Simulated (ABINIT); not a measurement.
# Excitons of KI (Fm-3m): kernels and approximations

How far does the k mesh set the exciton binding of KI (Fm-3m)?

Main program and level: ABINIT 10.8.3; PBE and many-body steps on it, plane waves.

**1. The structure**

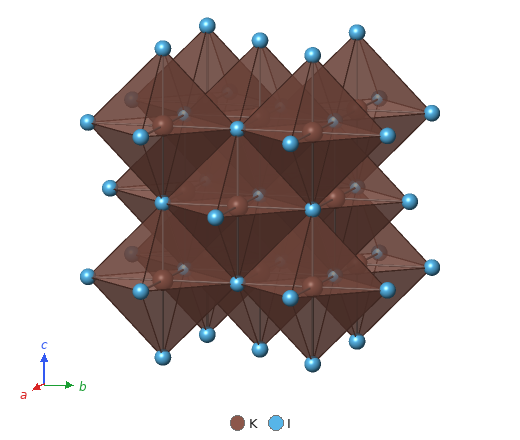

The cell as given, slightly off an axis (potassium brown, iodine blue). This picture shows the conventional cell, with its axes. Some periodic images of atoms are drawn too.

The cell and positions come from the Crystallography Open Database and are kept as given unless a step says otherwise. Spin-orbit coupling is left out unless a step names it.

**2. Empty states on the mesh, 4×4×4 mesh, 270 bands**

This step: ABINIT 10.8.3; DFT, PBE, plane waves, norm-conserving pseudopotentials.

The sums over transitions need many empty states on a uniform mesh; this step solves for them.

The input, run.abi:

```
acell 3*1.0 Angstrom
rprim 
  0.000000000000 3.532775000000 3.532775000000
  3.532775000000 0.000000000000 3.532775000000
  3.532775000000 3.532775000000 -0.000000000000
ntypat 2
znucl 19 53
natom 2
typat 1 2
xred 
  0.000000000000 0.000000000000 0.000000000000
  0.500000000000 0.500000000000 0.500000000000
pp_dirpath "pseudos"
pseudos "K.upf, I.upf"
ecut 33
ngkpt 4 4 4
nshiftk 1
shiftk 0 0 0
kptopt 1
chksymbreak 0
iscf -2
irdden 1
istwfk *1
nband 270
nbdbuf 24
tolwfr 1e-09
nstep 60
prtvol 0
indata_prefix "in"
outdata_prefix "out"
tmpdata_prefix "tmp"
```

Launch:

```bash
$ OMP_NUM_THREADS=1 mpirun -n 4 abinit run.abi > log
```

Numbers of over 12 decimals in the logs are rounded to 6 here.

What it wrote:

```text
.Version 10.8.3 of ABINIT. v10.8.2 released Aug 2026.

 Symmetries : space group Fm -3 m (#225); Bravais cF (face-center cubic)
[... echo of the input left out ...]
== DATASET  1 ==================================================================
-   mpi_nproc: 4, omp_nthreads: 1 (-1 if OMP is not activated)

--- !DatasetInfo
iteration_state: {dtset: 1, }
dimensions: {natom: 2, nkpt: 8, mband: 270, nsppol: 1, nspinor: 1, nspden: 1, mpw: 5434, }
cutoff_energies: {ecut:  33.0, pawecutdg:  -1.0, }
[...]
3.87144    3.87144    3.87838    3.87838    3.88096    3.88096    3.88096    3.95247
   3.95247    3.95247    4.02825    4.02825    4.03277    4.03278    4.03279    4.09704
   4.09765    4.09873    4.10347    4.10359    4.10368    4.10728
 prteigrs : prtvol=0 or 1, do not print more k-points.

== END DATASET(S) ==============================================================
================================================================================

 -outvars: echo values of variables after computation  --------
            nband         270
             nkpt           8
          spgroup         225
 [... the other variables as echoed above ...]

 Calculation completed.
```

The job ended after 3.6 min (4 MPI ranks of Arm Neoverse N1, shared host; peak memory 0.54 GiB).

Numbers from this step:

```yaml
gap: 3.962 eV
k_of_the_valence_top: 0, 0, 0
k_of_the_conduction_bottom: 0, 0, 0
least_direct_gap: 3.962 eV
k_points_computed: 8
lowest_point_of_the_top_converged_band_above_the_valence_top: 104.8223 eV
```

On this mesh the gap is 3.962 eV.

The density comes from a self-consistent run that is not shown.

**3. Screening, 4×4×4 mesh, 246 bands, screening to 179.6 eV**

The RPA dielectric matrix is built and inverted for each q.

This step: RPA screening on PBE, plane waves, norm-conserving pseudopotentials.

run.abi: that of step 2 with these lines changed.

```diff
@@ -20,10 +20,11 @@
 chksymbreak 0
-iscf -2
-irdden 1
 istwfk *1
-nband 270
-nbdbuf 24
-tolwfr 1e-09
-nstep 60
-prtvol 0
+occopt 1
+irdwfk 1
+optdriver 3
+nband 246
+ecuteps 6.6
+inclvkb 2
+awtr 1
+symchi 1
 indata_prefix "in"
```

What it wrote:

```text
.Version 10.8.3 of ABINIT. v10.8.2 released Aug 2026.

 Symmetries : space group Fm -3 m (#225); Bravais cF (face-center cubic)
[... echo of the input left out ...]
== DATASET  1 ==================================================================
-   mpi_nproc: 4, omp_nthreads: 1 (-1 if OMP is not activated)

--- !DatasetInfo
iteration_state: {dtset: 1, }
dimensions: {natom: 2, nkpt: 8, mband: 246, nsppol: 1, nspinor: 1, nspden: 1, mpw: 5434, }
cutoff_energies: {ecut:  33.0, pawecutdg:  -1.0, }
[...]
--------------------------------------------------------------------------------
[... chi0 elements left out ...]
 For q-point:  0.000010 0.000020 0.000030
  dielectric constant =   2.6562
  dielectric constant without local fields =   3.2759

  Average fulfillment of the sum rule on Im[epsilon] for q-point    1 :     88.39  [%]
[... wings left out ...]
  q-point number  2        q = ( 0.250000, 0.000000, 0.000000) [r.l.u.]
--------------------------------------------------------------------------------
[... chi0 elements left out ...]
  Average fulfillment of the sum rule on Im[epsilon] for q-point    2 :     93.30  [%]

 [... 6 further q-points ...]
```

It took 3.7 min on 4 MPI ranks; peak memory 2.2 GiB; 15 min of CPU time.

Numbers from this step:

| Property | Result |
| --- | --- |
| ε∞ with local fields, on this mesh, along the program's q direction | 2.656 |
| the same without local fields | 3.276 |
| plasma frequency | 15.82 eV |
| plane waves in the screening matrix | 531 |

Local fields lower ε∞ by 19 %.

**4. Self-energy, 4×4×4 mesh, 246 bands, screening to 179.6 eV**

The self-energy is evaluated for the states that the input lists, and the levels follow from it, in one-shot runs by the linearised quasiparticle equation.

This step: G0W0 on PBE, plane waves, norm-conserving pseudopotentials.

run.abi: that of step 3 with these lines changed.

```diff
@@ -23,8 +23,15 @@
 irdwfk 1
-optdriver 3
+optdriver 4
 nband 246
+gwcalctyp 0
+ecutsigx 33
+symsigma 1
+nkptgw 1
+kptgw 
+  0.0000000000 0.0000000000 0.0000000000
+bdgw 
+  6 12
 ecuteps 6.6
-inclvkb 2
-awtr 1
-symchi 1
+irdscr 1
+ppmodel 1
 indata_prefix "in"
```

What it wrote:

```text
.Version 10.8.3 of ABINIT. v10.8.2 released Aug 2026.

 Symmetries : space group Fm -3 m (#225); Bravais cF (face-center cubic)
[... echo of the input left out ...]
== DATASET  1 ==================================================================
-   mpi_nproc: 4, omp_nthreads: 1 (-1 if OMP is not activated)

--- !DatasetInfo
iteration_state: {dtset: 1, }
dimensions: {natom: 2, nkpt: 8, mband: 246, nsppol: 1, nspinor: 1, nspden: 1, mpw: 5434, }
cutoff_energies: {ecut:  33.0, pawecutdg:  -1.0, }
[...]
10   6.624  -7.766  -3.475  -3.056   0.843  -0.186  -6.725   1.041   7.664
       11   6.624  -7.766  -3.475  -3.056   0.843  -0.186  -6.725   1.041   7.664
       12   6.624  -7.766  -3.475  -3.056   0.843  -0.186  -6.725   1.041   7.664

== END DATASET(S) ==============================================================
================================================================================

 -outvars: echo values of variables after computation  --------
           etotal      0.0000000000E+00
            nband         246
             nkpt           8
          spgroup         225
 [... the other variables as echoed above ...]

 Calculation completed.
```

Run time: 83 s. Hardware: 4 MPI ranks; peak memory 2.6 GiB; 5.6 min of CPU time.

This step gave:

| Quantity | Value |
| --- | --- |
| G0W0 gap on the points computed | 6.064 eV |
| starting gap on the mesh | 3.962 eV |
| k of the valence top | 0, 0, 0 |
| k of the conduction bottom | 0, 0, 0 |
| least direct G0W0 gap on the computed points | 6.064 eV |

The gap on the mesh goes from 3.96 eV to 6.06 eV, a correction of +2.10 eV.

The gap opens by 2.102 eV; the next steps shift the empty bands rigidly by 2.102 eV.

**5. Excitons**

Optical absorption needs the electron-hole interaction, solved here in a basis of vertical transitions on the mesh.

This step: Bethe-Salpeter equation on PBE with a scissors shift, plane waves, norm-conserving pseudopotentials.

run.abi: that of step 4 with these lines changed.

```diff
@@ -23,15 +23,17 @@
 irdwfk 1
-optdriver 4
-nband 246
-gwcalctyp 0
-ecutsigx 33
-symsigma 1
-nkptgw 1
-kptgw 
-  0.0000000000 0.0000000000 0.0000000000
-bdgw 
-  6 12
-ecuteps 6.6
+optdriver 99
+bs_calctype 1
+mbpt_sciss 2.102 eV
+bs_loband 6
+nband 14
+bs_exchange_term 1
+bs_coulomb_term 11
+bs_coupling 0
+bs_algorithm 1
+bs_freq_mesh 0 12 0.1 eV
+zcut 0.15 eV
+ecuteps 4
+ecutwfn 16.5
+inclvkb 2
 irdscr 1
-ppmodel 1
 indata_prefix "in"
```

What it wrote:

```text
.Version 10.8.3 of ABINIT. v10.8.2 released Aug 2026.

 Symmetries : space group Fm -3 m (#225); Bravais cF (face-center cubic)
[... echo of the input left out ...]
== DATASET  1 ==================================================================
-   mpi_nproc: 4, omp_nthreads: 1 (-1 if OMP is not activated)

--- !DatasetInfo
iteration_state: {dtset: 1, }
dimensions: {natom: 2, nkpt: 8, mband: 14, nsppol: 1, nspinor: 1, nspden: 1, mpw: 1924, }
cutoff_energies: {ecut:  16.5, pawecutdg:  -1.0, }
electrons: {nelect:   1.60000000E+01, charge:   0.00000000E+00, occopt:   1.00000000E+00, tsmear:   1.00000000E-02, }

 Exciton: Calculation of dielectric properties by solving the Bethe-Salpeter equation
 in frequency domain and reciprocal space on a transitions basis set.
 Based on a program developed by L. Reining, V. Olevano, F. Sottile,
 S. Albrecht, and G. Onida. Incorporated in ABINIT by M. Giantomassi.

.Using double precision arithmetic ; gwpc =  8

[... cell and pseudopotentials left out ...]
--------------------------------------------------------------------------------

 ==== K-mesh for the wavefunctions ====
 Number of points in the irreducible wedge :     8
[... list of points left out ...]
 Together with 48 symmetry operations and time-reversal symmetry
 yields    64 points in the full Brillouin Zone.

 ==== Q-mesh for the screening function ====
 Number of points in the irreducible wedge :     8
[... list of points left out ...]
 Together with 48 symmetry operations and time-reversal symmetry
 yields    64 points in the full Brillouin Zone.

 vcoul_init : cutoff-mode = AUXILIARY_FUNCTION
 q-points for optical limit:   1
     1)      0.000010    0.000020    0.000030
 setmesh: FFT mesh size selected  =    25x   25x   25
          total number of points  =        15625

 ==== Fundamental parameters for the solution of the Bethe-Salpeter equation: ====
 Algorithm: Direct diagonalization.
 Dimension of the v, W matrices,  npweps  = 259
 Cutoff for the wavefunctions,    npwwfn  = 1917
 Number of k-points in the IBZ,   nkibz   = 8
 Highest empty band included,     nband   = 14
 === Spin UP ===
 Number of resonant transitions          1152
 Lowest occupied state                   6
 Highest occupied state                  8
 Lowest unoccupied state                 9
 Highest unoccupied state                14
 Minimum frequency [eV]           Emin    =   0.00
 Maximum frequency [eV]           Emax    =  12.00
 Frequency step [eV]              dE      =   0.10
 Lorentzian broadening [eV]       eta     =   0.15
 RPA L0 with KS energies and KS wavefunctions
 Scissors operator energy [eV] =          2.10
 Local fields effects (v term) included
 Excitonic effects (W term) included
 Full W_GG' included
 W is read from an external SCR file
 Resonant-only calculation (Hermitian case)

 Calculating epsilon_Macro(q-->0,w), along the following directions:
 q = (  1.226886  0.000000  0.000000) [r.l.u.]
 q = (  0.000000  1.226886  0.000000) [r.l.u.]
 q = (  0.000000  0.000000  1.226886) [r.l.u.]
 q = (  0.000000  1.062515  1.062515) [r.l.u.]
 q = (  1.062515  0.000000  1.062515) [r.l.u.]
 q = (  1.062515  1.062515  0.000000) [r.l.u.]
 Number of electrons calculated from density =   15.9979; Expected =   16.0000
 average of density, n =  0.026884
 r_s =    2.0708
 omega_plasma =   15.8161 [eV]

. Writing resonant excitonic Hamiltonian on file out_BSR; file size=   0.01 [Gb].
 Direct diagonalization of the resonant excitonic Hamiltonian, Matrix size= 1152
. Using LAPACK sequential version.
 Excitonic eigenvalues in eV up to n=   32
   5.14041   5.14253   5.14293   6.08482   6.09810   6.10140   6.34139   6.37383
   6.38495   6.45317   6.45548   6.45571   6.46921   6.47136   6.47404   6.47996
   6.48958   6.52362   6.52440   6.52592   6.53745   6.53906   6.56191   6.56565
   6.56865   6.72813   6.73044   6.73603   6.73746   6.74510   6.74647   6.75662

 First excitonic eigenvalue=    5.14 [eV]
 Last  excitonic eigenvalue=   11.87 [eV]

 GW  direct gap       6.06  0.00 [eV]
 EXC direct gap       5.14  0.00 [eV]
 EXC binding energy   0.92  0.00 [eV]

 Excitonic eigenvalues up to the GW energy gap [eV]
  1 (  5.14  0.00)
  2 (  5.14  0.00)
  3 (  5.14  0.00)

 Macroscopic dielectric function:
 omega [eV] <KS_RPA_nlf>  <GW_RPA_nlf>  <BSE>
   0.0000   2.8257   0.0000   2.3860   0.0000   2.6150   0.0000
   0.1000   2.8261   0.0013   2.3862   0.0006   2.6153   0.0010
   0.2000   2.8274   0.0027   2.3868   0.0011   2.6163   0.0019
   0.3000   2.8297   0.0040   2.3877   0.0017   2.6179   0.0029
   0.4000   2.8328   0.0054   2.3890   0.0022   2.6201   0.0039
   0.5000   2.8368   0.0068   2.3906   0.0028   2.6230   0.0049
   0.6000   2.8418   0.0082   2.3927   0.0033   2.6266   0.0059
   0.7000   2.8477   0.0096   2.3951   0.0039   2.6308   0.0069
   0.8000   2.8546   0.0111   2.3979   0.0045   2.6357   0.0079
   0.9000   2.8625   0.0126   2.4011   0.0051   2.6414   0.0090

 Writing KS-RPA macroscopic dielectric function without local fields to file: out_RPA_NLF_MDF
 Writing GW-RPA macroscopic dielectric function without local fields to file: out_GW_NLF_MDF
 Writing EXC Macroscopic dielectric function to file: out_EXC_MDF

== END DATASET(S) ==============================================================
================================================================================

 -outvars: echo values of variables after computation  --------
           etotal      0.0000000000E+00
            nband          14
             nkpt           8
          spgroup         225
 [... the other variables as echoed above ...]

 Calculation completed.
```

Run time: 83 s. Hardware: 4 MPI ranks; peak memory 0.45 GiB; 5.6 min of CPU time.

This step gave:

```yaml
direct_gap_of_the_transition_levels: 6.064 eV
transitions_in_the_window: 1152
first_strong_exciton_over_a_fiftieth_of_the_strongest_listed: 5.140 eV
lowest_state: 5.140 eV
binding_of_the_lowest_state_below_the_direct_gap: 0.9236 eV
coulomb_term_of_one_mesh_cell: 0.8647 eV
```

The binding is 1.1 times the screened Coulomb term of one mesh cell (0.86 eV), so it is not shown settled.

The lowest state lies at 5.140 eV, 0.924 eV under the direct gap.

Lines within 3 meV are set at the lowest of them, and the highest group, which the list may cut short, is left out; lines within 3 meV are set at the lowest of them, and the highest group, which the list may cut short, is left out. Lines of the exciton spectrum (strongest = 100):

```csv
position (eV),lines merged,"oscillator strength, relative"
5.140,3,100
6.085,1,72
6.098,1,67
6.101,1,66
6.341,1,0.2
6.374,1,1.1
6.385,1,1.5
6.453,3,0.1
```

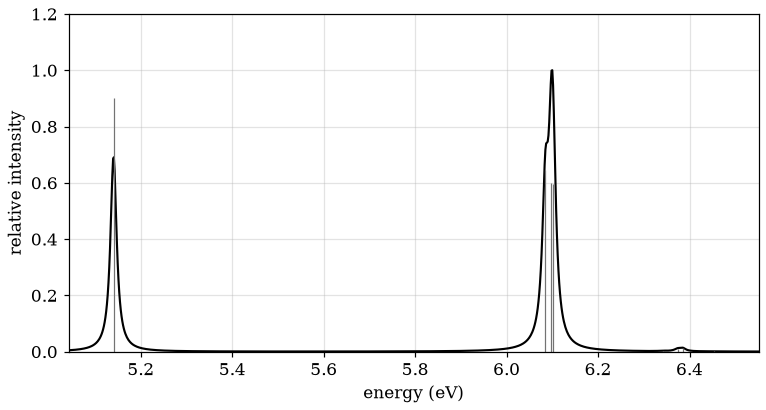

The exciton spectrum, broadened with Lorentzians of width 0.016 eV; bars mark the lines.

The ε₂ has structure finer than the step of the table below, so its rows give means over 0.5 eV, whole bins alone (the curve runs from 0 to 11.9 eV). Peaks (eV: height): BSE 5.10: 3.43, 6.10: 7.46, 6.90: 3.37, 8.90: 4.52, 10.10: 4.54; no electron-hole interaction 8.10: 6.48, 9.40: 6.96, 10.70: 4.32; Kohn-Sham, no shift 6.00: 6.49, 7.30: 6.96, 8.60: 4.32.

Mean over the three Cartesian directions of q; broadening 0.15 eV; transition window only. Limits: finite bands, cutoff and mesh; no spin-orbit coupling; exciton not shown settled in the k mesh. ε₂ against photon energy; means over each step:

```csv
photon energy (eV),BSE,no electron-hole interaction,"Kohn-Sham, no shift"
0.5,0.00488,0.00278,0.00681
1.0,0.0102,0.0057,0.0143
1.5,0.0162,0.00885,0.0232
2.0,0.0238,0.0125,0.0350
2.5,0.0341,0.0168,0.0529
3.0,0.0493,0.0222,0.0873
3.5,0.0751,0.0292,0.225
4.0,0.130,0.0391,0.763
4.5,0.322,0.0544,0.434
5.0,2.03,0.0828,1.84
5.5,1.42,0.173,3.88
6.0,4.46,0.739,5.08
6.5,2.75,0.434,3.19
7.0,2.94,1.23,4.15
7.5,2.10,3.80,5.57
8.0,2.09,5.06,4.48
8.5,3.74,3.39,3.85
9.0,4.15,3.55,2.34
9.5,2.91,5.74,1.26
10.0,3.85,4.83,0.633
10.5,2.23,3.74,0.202
11.0,1.95,2.85,0.0978
11.5,0.715,1.39,0.0649
```

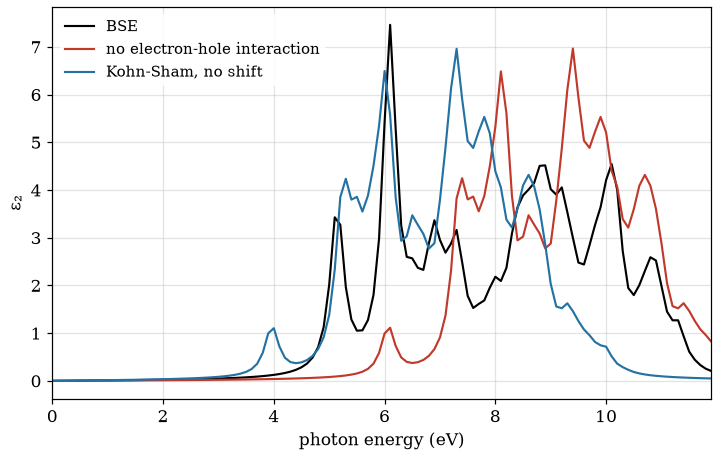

ε₂, plotted against photon energy.

**6. Triplet (no exchange term)**

run.abi: that of step 5 with these lines changed.

```diff
@@ -27,4 +27,4 @@
 bs_loband 6
-nband 14
-bs_exchange_term 1
+nband 12
+bs_exchange_term 0
 bs_coulomb_term 11
@@ -32,3 +32,3 @@
 bs_algorithm 1
-bs_freq_mesh 0 12 0.1 eV
+bs_freq_mesh 0 10 0.1 eV
 zcut 0.15 eV
```

What it wrote:

```text
.Version 10.8.3 of ABINIT. v10.8.2 released Aug 2026.

 Symmetries : space group Fm -3 m (#225); Bravais cF (face-center cubic)
[... echo of the input left out ...]
== DATASET  1 ==================================================================
-   mpi_nproc: 4, omp_nthreads: 1 (-1 if OMP is not activated)

--- !DatasetInfo
iteration_state: {dtset: 1, }
dimensions: {natom: 2, nkpt: 8, mband: 12, nsppol: 1, nspinor: 1, nspden: 1, mpw: 1924, }
cutoff_energies: {ecut:  16.5, pawecutdg:  -1.0, }
electrons: {nelect:   1.60000000E+01, charge:   0.00000000E+00, occopt:   1.00000000E+00, tsmear:   1.00000000E-02, }

 Exciton: Calculation of dielectric properties by solving the Bethe-Salpeter equation
 in frequency domain and reciprocal space on a transitions basis set.
 Based on a program developed by L. Reining, V. Olevano, F. Sottile,
 S. Albrecht, and G. Onida. Incorporated in ABINIT by M. Giantomassi.

.Using double precision arithmetic ; gwpc =  8

[... cell and pseudopotentials left out ...]
--------------------------------------------------------------------------------

 ==== K-mesh for the wavefunctions ====
 Number of points in the irreducible wedge :     8
[... list of points left out ...]
 Together with 48 symmetry operations and time-reversal symmetry
 yields    64 points in the full Brillouin Zone.

 ==== Q-mesh for the screening function ====
 Number of points in the irreducible wedge :     8
[... list of points left out ...]
 Together with 48 symmetry operations and time-reversal symmetry
 yields    64 points in the full Brillouin Zone.

 vcoul_init : cutoff-mode = AUXILIARY_FUNCTION
 q-points for optical limit:   1
     1)      0.000010    0.000020    0.000030
 setmesh: FFT mesh size selected  =    25x   25x   25
[...]
average of density, n =  0.026884
 r_s =    2.0708
 omega_plasma =   15.8161 [eV]

. Writing resonant excitonic Hamiltonian on file out_BSR; file size=   0.00 [Gb].
 Direct diagonalization of the resonant excitonic Hamiltonian, Matrix size= 768
. Using LAPACK sequential version.
 Excitonic eigenvalues in eV up to n=   32
   5.10513   5.10933   5.10994   5.96398   5.99081   5.99408   6.28738   6.30683
   6.32799   6.35690   6.45421   6.45484   6.45518   6.45640   6.45916   6.46108
   6.46358   6.47856   6.48446   6.51404   6.51514   6.51734   6.55623   6.55907
   6.56193   6.69303   6.69832   6.72446   6.74132   6.74290   6.74553   6.75145

 First excitonic eigenvalue=    5.11 [eV]
 Last  excitonic eigenvalue=   10.97 [eV]

 GW  direct gap       6.06  0.00 [eV]
 EXC direct gap       5.11  0.00 [eV]
 EXC binding energy   0.96  0.00 [eV]

 Excitonic eigenvalues up to the GW energy gap [eV]
  1 (  5.11  0.00)
  2 (  5.11  0.00)
  3 (  5.11  0.00)
  4 (  5.96  0.00)
  5 (  5.99  0.00)
  6 (  5.99  0.00)

 Macroscopic dielectric function:
 omega [eV] <KS_RPA_nlf>  <GW_RPA_nlf>  <BSE>
   0.0000   2.6635   0.0000   2.2556   0.0000   2.6512   0.0000
   0.1000   2.6640   0.0013   2.2558   0.0005   2.6517   0.0012
   0.2000   2.6652   0.0025   2.2563   0.0010   2.6529   0.0024
[...]
0.8000   2.6910   0.0106   2.2667   0.0042   2.6774   0.0100
   0.9000   2.6985   0.0120   2.2697   0.0048   2.6845   0.0114

 Writing KS-RPA macroscopic dielectric function without local fields to file: out_RPA_NLF_MDF
 Writing GW-RPA macroscopic dielectric function without local fields to file: out_GW_NLF_MDF
 Writing EXC Macroscopic dielectric function to file: out_EXC_MDF

== END DATASET(S) ==============================================================
================================================================================

 -outvars: echo values of variables after computation  --------
           etotal      0.0000000000E+00
            nband          12
             nkpt           8
          spgroup         225
 [... the other variables as echoed above ...]

 Calculation completed.
```

It took 38 s on 4 MPI ranks; peak memory 0.42 GiB.

The lowest triplet lies at 5.105 eV; without spin-orbit coupling triplets are dark, so no spectrum is read.

(Continued in part 2 of 3.)

[Paths, hosts, dates, memory and timing lines, banners, echoed tables and standing remarks are left out of the program output.]

[Logs are printed without paths, hosts, clocks, repeated set-up lines and the standing remarks that a program may print on its own settings, such as how far it seeks lower states.]

[Runs of the session that timed out or met a known fault of the program may be left out.]

[Hosts, paths, dates, database ids (printed as entryN), source tags and the programs' standing remarks are cut or masked in the printed files.]

[G0W0 gaps are taken among the corrected bands and points alone; a level outside them can change the order at an edge.]

[Where the unnamed code stands beside ABINIT at settings called matched, ABINIT's density can come from a denser mesh and the files from another edition; pairs whose starting gaps differed by over 0.03 eV were left out, so agreement reads better than it is.]
